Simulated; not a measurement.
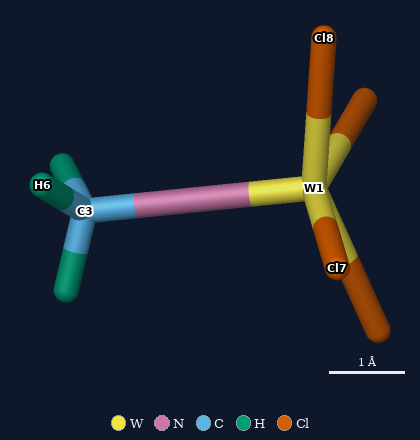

Figure 1. The structure (stick view, seen at a tilt; atoms are numbered from 1 in the order of the input). Sticks mark near contacts.

## Run report: CH$_{3}$Cl$_{4}$NW, single-point calculation

System: CH$_{3}$Cl$_{4}$NW (W(NMe)Cl4).
Method: RKS PBE-D4/def2-SVP.

The geometry comes from this level: PBE-D4/def2-SVP.

The input:
```yaml
crystal:
  periodic: [false, false, false]
  atoms:
    - {symbol: W, position_ang: [0.013187, 0.012574, -1.337472]}
    - {symbol: N, position_ang: [0.006548, 0.001827, 0.384102]}
    - {symbol: C, position_ang: [-0.013993, -0.014824, 1.796707]}
    - {symbol: H, position_ang: [-1.052618, 0.130613, 2.165479]}
    - {symbol: H, position_ang: [0.365398, -0.989094, 2.174214]}
    - {symbol: H, position_ang: [0.625904, 0.799186, 2.200788]}
    - {symbol: Cl, position_ang: [2.290407, 0.021740, -1.845715]}
    - {symbol: Cl, position_ang: [0.007500, 2.291562, -1.836910]}
    - {symbol: Cl, position_ang: [-2.263414, 0.008273, -1.845297]}
    - {symbol: Cl, position_ang: [0.021082, -2.261847, -1.855885]}
basis:
  gaussian: {orbitals: def2-SVP, initial_orbitals: start.molden}
hamiltonian: {xc: pbe, dispersion: d4}
scf: {omitted_lower_state_checks: [starts]}
output: {orbitals: {seedname: orbitals}}
```

Machine: 4 threads of Arm Neoverse V1, 23 GiB of memory available, shared host.

Launch command:
```bash
dft run in.yaml --threads 4 --pin off --events-out ev --progress --plain --max-ram 4787MiB
```

What the program printed:
```
Functional definition: PBE
  name "PBE"
  cite "Perdew, Burke & Ernzerhof, Phys. Rev. Lett. 77, 3865 (1996) doi:10.1103/PhysRevLett.77.3865"
  parent pbe
  parameter kappa = 0.804
  parameter beta = 0.06672455060314922
  exchange = pbe_x(kappa = kappa, mu = beta*pi^2/3)
  correlation = pbe_c(beta = beta)
these checks for a lower state are left out or cut short: starts
1591 factors; their error is unknown
mean field evaluation 1: about -54458.3181 eV, gradient 2.5e1 eV
mean field evaluation 2: about -54458.8375 eV, gradient 6.8e-1 eV
mean field evaluation 4: about -54458.7428 eV, gradient 1.9e-1 eV
mean field -54458.74280854 eV, -2001.3218847521 hartree, gradient 4.9e-5 eV, S^2 0.000000; 0 other end points of the search recorded, 0 dependent functions left out
reference -54458.74287772 eV, -2001.3218872946 hartree; 49, 49 occupied and 98, 98 virtual orbitals, 1591 factors
Total energy: -54459.18499597 eV, -2001.3381348405 hartree
Checks for a lower state left out: starts
```

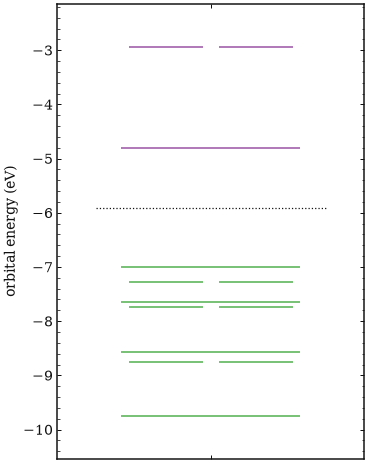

Figure 2. Orbital energies near the frontier; the dotted line parts filled from empty levels, and levels within 0.02 eV of each other stand side by side. Highest filled −7.00 eV, lowest empty −4.81 eV, 2.19 eV apart.

Summary:

```csv
quantity,value
outcome,converged
total energy,−54459.1850 eV
mean-field energy,−54458.7429 eV
dispersion energy,−0.4421 eV
SCF solution under orbital rotations,stable
HOMO,−7.00 eV
LUMO,−4.81 eV
wall time,2.6 s (CPU time 9.6 s)
peak memory,0.23 GiB
```
